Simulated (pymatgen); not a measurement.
# Diffraction lines of LaCrAsO

LaCrAsO is tetragonal, space group P4/nmm (No. 129). The neutron powder pattern was calculated from the crystal structure from 2° to 45° for neutrons of 1.1545 Å (kinematic theory, the nuclei alone scatter, B factors of 0.9 to 2.1 Å²). Lines under 2 % of the strongest are left out.

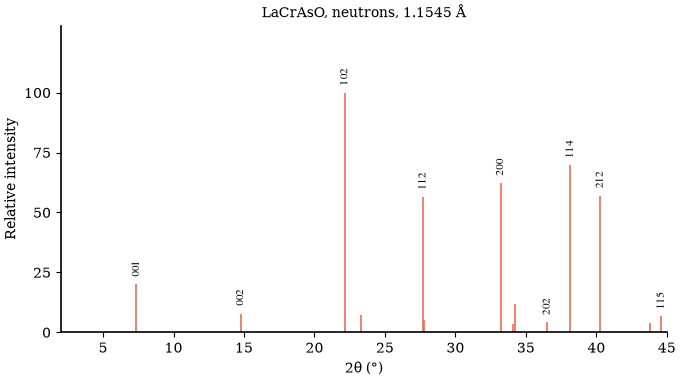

**(200) stands at 33.20° and (001) at 7.37°. What are a and c of this tetragonal cell?** (200) gives a = d√(h² + k²) = 2.021 × 2.000 = 4.04 Å; (001) gives c = d = 8.986 Å.

**What d belongs to the highest line, at 2θ = 22.15°?** d = λ / (2 sin θ) = 1.1545 / (2 × sin 11.075°) = 3.005 Å; the planes are (102).

**Where would the line at 33.20° stand with neutrons of 2.4 Å?** The spacing stays at 2.021 Å, so sin θ = 2.4 / (2 × 2.021) = 0.5938 and 2θ = 72.9°.

The run (pymatgen, neutron powder pattern, LaCrAsO) took 1.3 s on 1 thread of Arm Neoverse V2, shared host.
